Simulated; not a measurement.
# SiO₂: density of states around the gap, and what it means for S

SiO₂ (space group I2₁2₁2₁, No. 24), a = 4.207 Å, b = 4.617 Å and c = 15.376 Å. Bands from the unnamed code (PBEsol, 8 × 8 × 8 k-points) were interpolated to a fine mesh. The curves assume rigid bands and one relaxation time τ for all carriers.

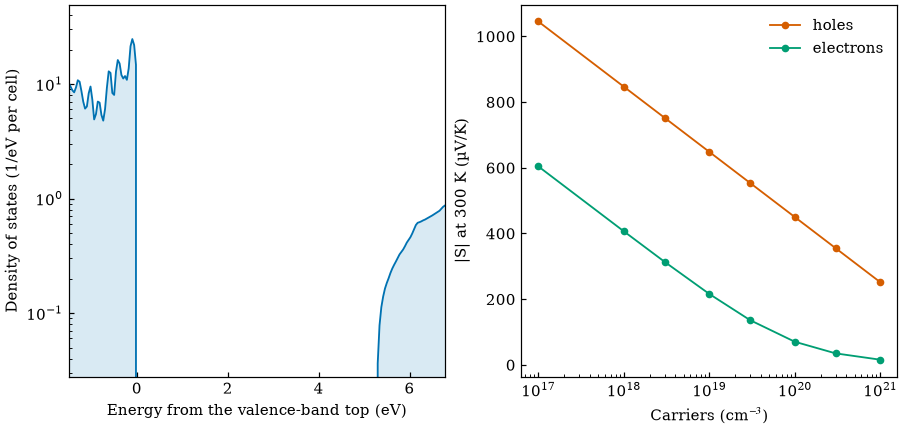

The computed gap is 5.29 eV; gaps from PBEsol are as a rule too small. Within 0.3 eV of the edges of the gap the cell has 5.2 states below and 0.043 above, both spins counted. Where an edge holds more states, the same number of carriers leaves the Fermi level further out of the band, so |S| is larger for holes: 450 against 70 µV/K for electrons at 10²⁰ cm⁻³. A crystal with so wide a gap can hardly be doped like this; the curves show what its bands alone would give. This is not the usual form of SiO₂, which has the space group P3₁21.

Measured cost of this study's runs, whether or not they are used above (unnamed code, PBEsol, SiO2, 12 atoms, k-mesh 6×6×6, cutoff 600 eV), all on 4 threads of Arm Neoverse V1, shared host:

| run | dense mesh | runs | wall time |
| --- | --- | --- | --- |
| SCF | – | 1 | 12 s |
| cell relaxation | – | 2 | 47 to 74 s each |
| SCF, dense-mesh levels and bands, from a saved state | 8×8×8 | 1 | 56 s |
| SCF and states at listed k-points, from a saved state | – | 2 | 18 to 65 s each |

Each time is that of one step. Some steps read the files of earlier runs, which need not all be listed here.
